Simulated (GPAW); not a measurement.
# O K ELNES/XANES of SnO2 (Pnnm) from DFT

How does the O K edge of SnO2 (Pnnm) move when the bonds are compressed or stretched?

Method: X-ray absorption from dipole matrix elements to empty bands, plane-wave PAW LDA, in GPAW 26.7.0.

## Step 1: Set-up

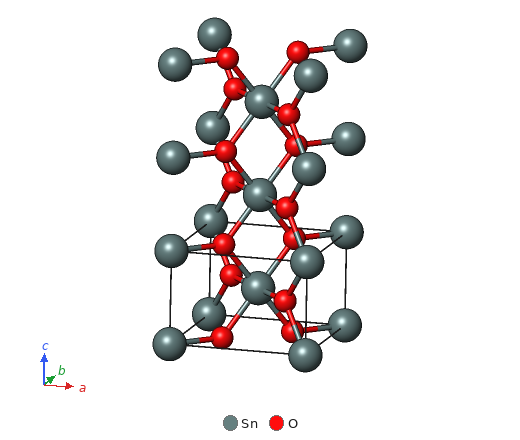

Start, viewed slightly off an axis; tin teal, oxygen red. 1×1×3 cells are drawn. Some periodic images of atoms are drawn too.

As a file:

```xyz
6
Lattice="4.7880 0.0000 0.0000 0.0000 4.8666 0.0000 0.0000 0.0000 3.2409" Properties=species:S:1:pos:R:3 pbc="T T T"
Sn    0.0000    0.0000    0.0000
Sn    2.3940    2.4333    1.6204
O     3.3906    3.3042    0.0000
O     0.9966    3.9957    1.6204
O     3.7914    0.8709    1.6204
O     1.3974    1.5624    0.0000
```

## Step 2: Ground state of the crystal

The ground state comes first: it tells whether the system has a gap, which decides how the excited electron is treated.

Contents of scf.py:

```python
import numpy as np
from ase import Atoms
from ase.parallel import parprint, paropen
from gpaw import GPAW, PW, FermiDirac, Mixer, MixerDif, setup_paths
from gpaw.test import gen
setup_paths.insert(0, '.')
gen('O', name='nch1s', xcname='LDA', corehole=(1, 0, 0), write_xml=True)
from gpaw.mpi import world
world.barrier()

atoms = Atoms('Sn2O4',
    cell=[[4.788004, 0, 0],
     [0, 4.866582, 0],
     [0, 0, 3.240898]],
    scaled_positions=[[0, 0, 0],
     [0.5, 0.5, 0.5],
     [0.708145, 0.678958, 0],
     [0.208145, 0.821042, 0.5],
     [0.791855, 0.178958, 0.5],
     [0.291855, 0.321042, 0]],
    pbc=True)
atoms.calc = calc = GPAW(legacy_gpaw=True, mode=PW(500), xc='LDA', setups={2: 'nch1s'},
    kpts={'size': (5, 5, 8), 'gamma': True}, occupations=FermiDirac(0.05),
    charge=0, mixer=Mixer(0.1, 5, 50), maxiter=150,
    convergence={'density': 0.0001}, txt='scf.txt')
energy = atoms.get_potential_energy() + calc.get_reference_energy()
ef = calc.get_fermi_level()
out = dict(energy=energy, fermi=ef, forces=atoms.get_forces().tolist())
parprint(f'all-electron energy {energy:.4f} eV, Fermi level {ef:.4f} eV')
ev = np.array([[calc.get_eigenvalues(k, s) for k in range(len(calc.get_ibz_k_points()))] for s in range(calc.get_number_of_spins())])
out['homo'], out['lumo'], out['counts'] = ev[ev < ef].max(), ev[ev > ef].min(), sorted(set((ev < ef).sum((0, 2)).tolist()))
out['filled'] = (ev[:, 0] < ef).sum(1).tolist()
import json
with paropen('out.json', 'w') as f:
    json.dump(out, f)
```

Run with:

```
OMP_NUM_THREADS=1 mpirun -n 2 gpaw python scf.py
```

Numbers of over 12 decimals in the logs are rounded to 6 here.

Log:

```text
Input parameters:
  convergence: {density: 0.0001}
  kpts: {gamma: True,
         size: (5, 5, 8)}
  maxiter: 150
  mixer: {backend: pulay,
          beta: 0.1,
          method: separate,
          nmaxold: 5,
          weight: 50}
  mode: {ecut: 500.0,
         name: pw}
  occupations: {fixmagmom: False,
                name: fermi-dirac,
                width: 0.05}
  setups: {2: nch1s}

Initialize ...

[... PAW data sets ...]

Reference energy: -343842.805895  # eV

Spin-paired calculation

[... convergence settings ...]
Symmetries present (total): 2
  [... symmetry matrices ...]

200 k-points: 5 x 5 x 8 Monkhorst-Pack grid + [0.000000,0.000000,1/16]
65 k-points in the irreducible part of the Brillouin zone
       k-points in crystal coordinates                weights
   0:     0.00000000    0.00000000    0.00000000          1/200
   1:     0.00000000    0.00000000    0.12500000          2/200
   2:     0.00000000    0.00000000    0.25000000          2/200
   3:     0.00000000    0.00000000    0.37500000          2/200
   4:     0.00000000    0.00000000    0.50000000          1/200
   5:     0.00000000    0.20000000    0.00000000          2/200
   6:     0.00000000    0.20000000    0.12500000          4/200
   7:     0.00000000    0.20000000    0.25000000          4/200
   8:     0.00000000    0.20000000    0.37500000          4/200
   9:     0.00000000    0.20000000    0.50000000          2/200
          ...
  64:     0.40000000    0.40000000    0.50000000          2/200

Wave functions: Plane wave expansion
  Cutoff energy: 500.000 eV
  Number of coefficients (min, max): 1899, 1934
  Pulay-stress correction: 0.000000 eV/Ang^3 (de/decut=0.000000)
  Using FFTW library
  Wavefunction extrapolation:
    Improved wavefunction reuse through dual PAW basis

Occupation numbers: Fermi-Dirac:
  width: 0.0500  # eV

Eigensolver
   Davidson(niter=2)

Densities:
  Coarse grid: 25*27*18 grid
  Fine grid: 50*54*36 grid
  Total Charge: 0.000000

Density mixing:
  Method: separate
  Backend: pulay
  Linear mixing parameter: 0.1
  old densities: 5
  Width of damping distribution: 1.1
  Damping of long wavelength oscillations: 50

[... Hamiltonian set-up ...]
Number of atoms: 6
Number of atomic orbitals: 34
Number of bands in calculation: 34
Number of valence electrons: 52
Bands to converge: occupied

... initialized

Initializing position-dependent things.

Density initialized from atomic densities
Creating initial wave functions:
  34 bands from LCAO basis set

Positions:
   0 Sn     0.000000    0.000000    0.000000    ( 0.0000,  0.0000,  0.0000)
   1 Sn     2.394002    2.433291    1.620449    ( 0.0000,  0.0000,  0.0000)
   2 O      3.390601    3.304205    0.000000    ( 0.0000,  0.0000,  0.0000)
   3 O      0.996599    3.995668    1.620449    ( 0.0000,  0.0000,  0.0000)
   4 O      3.791405    0.870914    1.620449    ( 0.0000,  0.0000,  0.0000)
   5 O      1.397403    1.562377    0.000000    ( 0.0000,  0.0000,  0.0000)

Unit cell:
           periodic     x           y           z      points  spacing
  1. axis:    yes    4.788004    0.000000    0.000000    25     0.1915
  2. axis:    yes    0.000000    4.866582    0.000000    27     0.1802
  3. axis:    yes    0.000000    0.000000    3.240898    18     0.1800

  Lengths:   4.788004   4.866582   3.240898
  Angles:   90.000000  90.000000  90.000000

Effective grid spacing dv^(1/3) = 0.1839

iter:   1   -47.199080
iter:   2   -44.615133   -0.67  -0.91
iter:   3   -42.114635   -0.52  -1.02
iter:   4   -42.151870   -1.46  -1.40
iter:   5   -41.983953   -2.28  -1.74
iter:   6   -41.985615   -3.65  -2.68
iter:   7   -41.984519c  -4.36  -2.62
iter:   8   -41.983573c  -4.14  -2.85
iter:   9   -41.983560c  -5.73  -3.69
iter:  10   -41.983563c  -5.98  -3.72
iter:  11   -41.983551c  -5.93  -3.86
iter:  12   -41.983549c  -7.25  -4.11c
iter:  13   -41.983549c  -8.59c -4.63c

Converged after 13 iterations.

Dipole moment: (0.000000, 0.000000, -0.000000) |e|*Ang

Energy contributions relative to reference atoms: (reference = -343842.805895)

Kinetic:        +36.337656
Potential:      -31.030269
External:        +0.000000
XC:             -46.741631
Entropy (-ST):   -0.000016
Local:           -0.549297
SIC:             +0.000000
--------------------------
Free energy:    -41.983557
Extrapolated:   -41.983549

Showing only first 2 kpts
 Kpt  Band  Eigenvalues  Occupancy
  0    24      4.35982    2.00000
  0    25      4.98788    1.99878
  0    26      5.67072    0.00383
  0    27     10.52691    0.00000

  1    24      4.39852    2.00000
  1    25      4.93093    1.99961
  1    26      6.64930    0.00000
  1    27     10.81626    0.00000

Fermi level: 5.35788

Gap: 0.683 eV
Transition (v -> c):
  (s=0, k=0, n=25, [0.00, 0.00, 0.00]) -> (s=0, k=0, n=26, [0.00, 0.00, 0.00])
No difference between direct/indirect transitions

Forces in eV/Ang:
  0 Sn    0.00000    0.00000    0.00000
  1 Sn   -0.00000   -0.00000    0.00000
  2 O    -0.20382   -0.04959    0.00000
  3 O    -0.23382    0.04522    0.00000
  4 O     0.23382   -0.04522    0.00000
  5 O     0.20382    0.04959    0.00000
Scalar-relativistic atomic LDA calculation for O (Oxygen, Z=8)
Core hole in 1s state (1s occupation: 2.0)
300 radial gridpoints.
|------------------------------------------------|
|------------------------------------------------|
[... the atom generator's iteration count ...]

Energy contributions:
-------------------------
Kinetic:      +74.266897
XC:            -7.772280
Potential:   -141.018865
-------------------------
Total:        -74.524248

state      eigenvalue         ekin         rmax
-----------------------------------------------
1s^2.0 :   -18.772897    28.821965        0.130
2s^2.0 :    -0.872866     3.204810        0.874
2p^4.0 :    -0.337925     2.553337        0.813
-----------------------------------------------
(units: Bohr and Hartree)

Generating PAW setup
Kinetic energy of the core from tauc = 57.689706
Cutoffs:
rc(s)=1.300
rc(p)=1.130
rc(d)=1.170
rc(vbar)=1.300
rc(comp)=1.260
rc(nct)=1.300

Kinetic energy of the core states: 57.643930
Charge: 0.0
Core electrons: 2.0
Valence electrons: 6.0
Pseudo-core charge: 0.000776
Shape function alpha=6.299
Pseudo-electron charge 5.666261
state    eigenvalue         norm
--------------------------------
2s(2) :    -0.872866     1.079797
*s    :     0.127134
2p(4) :    -0.337925     0.876472
*p    :     0.662075
*d    :     0.000000
--------------------------------

Diagonalizing with gridspacing h=0.050

state   all-electron     PAW
-------------------------------
2s:      -0.872866    -0.873954
2p:      -0.337925    -0.341740
*d:                    0.050276
*f:                    0.077289
-------------------------------
all-electron energy -343884.7894 eV, Fermi level 5.3579 eV
```

Run time: 45 s. Hardware: 2 MPI ranks of Arm Neoverse V1, shared host; peak memory 0.24 GiB.

The mesh shows a gap of 0.68 eV, so the hole is first treated in a charged cell, without the excited electron.

## Step 3: Supercell without a hole, the energy reference

The photon energy needs a difference of total energies, so the cell and mesh of the coming hole run are first run without a hole.

scf.py, as its differences from that of step 2:

```diff
@@ -10,15 +10,21 @@
 
-atoms = Atoms('Sn2O4',
-    cell=[[4.788004, 0, 0],
-     [0, 4.866582, 0],
-     [0, 0, 3.240898]],
+atoms = Atoms('Sn4O8',
+    cell=[[-4.788004, 0, -3.240898],
+     [4.788004, 0, -3.240898],
+     [0, -4.866582, -3.240898]],
     scaled_positions=[[0, 0, 0],
-     [0.5, 0.5, 0.5],
-     [0.708145, 0.678958, 0],
-     [0.208145, 0.821042, 0.5],
-     [0.791855, 0.178958, 0.5],
-     [0.291855, 0.321042, 0]],
+     [0.5, 0.5, 0],
+     [0.75, 0.25, 0.5],
+     [0.25, 0.75, 0.5],
+     [0.9854065, 0.6935515, 0.321042],
+     [0.4854065, 0.1935515, 0.321042],
+     [0.0564485, 0.2645935, 0.178958],
+     [0.5564485, 0.7645935, 0.178958],
+     [0.4435515, 0.2354065, 0.821042],
+     [0.9435515, 0.7354065, 0.821042],
+     [0.0145935, 0.3064485, 0.678958],
+     [0.5145935, 0.8064485, 0.678958]],
     pbc=True)
-atoms.calc = calc = GPAW(legacy_gpaw=True, mode=PW(500), xc='LDA', setups={2: 'nch1s'},
-    kpts={'size': (5, 5, 8), 'gamma': True}, occupations=FermiDirac(0.05),
+atoms.calc = calc = GPAW(legacy_gpaw=True, mode=PW(500), xc='LDA', setups={4: 'nch1s'},
+    kpts={'size': (3, 3, 3), 'gamma': True}, occupations=FermiDirac(0.02),
     charge=0, mixer=Mixer(0.1, 5, 50), maxiter=150,
```

Log:

```text
Input parameters:
  convergence: {density: 0.0001}
  kpts: {gamma: True,
         size: (3, 3, 3)}
  maxiter: 150
  mixer: {backend: pulay,
          beta: 0.1,
          method: separate,
          nmaxold: 5,
          weight: 50}
  mode: {ecut: 500.0,
         name: pw}
  occupations: {fixmagmom: False,
                name: fermi-dirac,
                width: 0.02}
  setups: {4: nch1s}

Initialize ...

[...]
<dir> UserWarning: Initial realspace grid (30,30,32) inconsistent with symmetries.
  warnings.warn(
<dir> UserWarning: Using symmetrized grid: (32,32,32).

  warnings.warn('Using symmetrized grid: ({},{},{}).\n'.format(*N_c))
<dir> UserWarning: Initial realspace grid (30,30,32) inconsistent with symmetries.
  warnings.warn(
<dir> UserWarning: Using symmetrized grid: (32,32,32).

  warnings.warn('Using symmetrized grid: ({},{},{}).\n'.format(*N_c))
all-electron energy -687769.5785 eV, Fermi level 5.3296 eV
[key lines of the parts left out:]
Converged after 13 iterations.
Dipole moment: (-0.000000, -0.000000, -0.000000) |e|*Ang
Free energy:    -83.966709
Fermi level: 5.32963
```

Wall time 33 s (2 MPI ranks); peak memory 0.28 GiB; 66 s of CPU time.

Reference energy: -687769.578 eV with the cores included.

(Continued in part 2 of 3.)

[Banner, clock and machine lines of the logs are left out without a mark of their own.]

[Logs are printed without paths, hosts, clocks, repeated set-up lines and the standing remarks that a program may print on its own settings, such as how far it seeks lower states.]

[Hosts, paths, dates, database ids (printed as entryN), source tags and the programs' standing remarks are cut or masked in the printed files.]

[Lists of maxima count a maximum above −3 eV only where it reaches 4 % of the highest in the window and stands out from its surroundings by 2 % of it (1.5 % where it reaches 55 %); shoulders and weaker maxima are passed over, and of the rest the first, up to two pre-edge ones and the few strongest are named.]
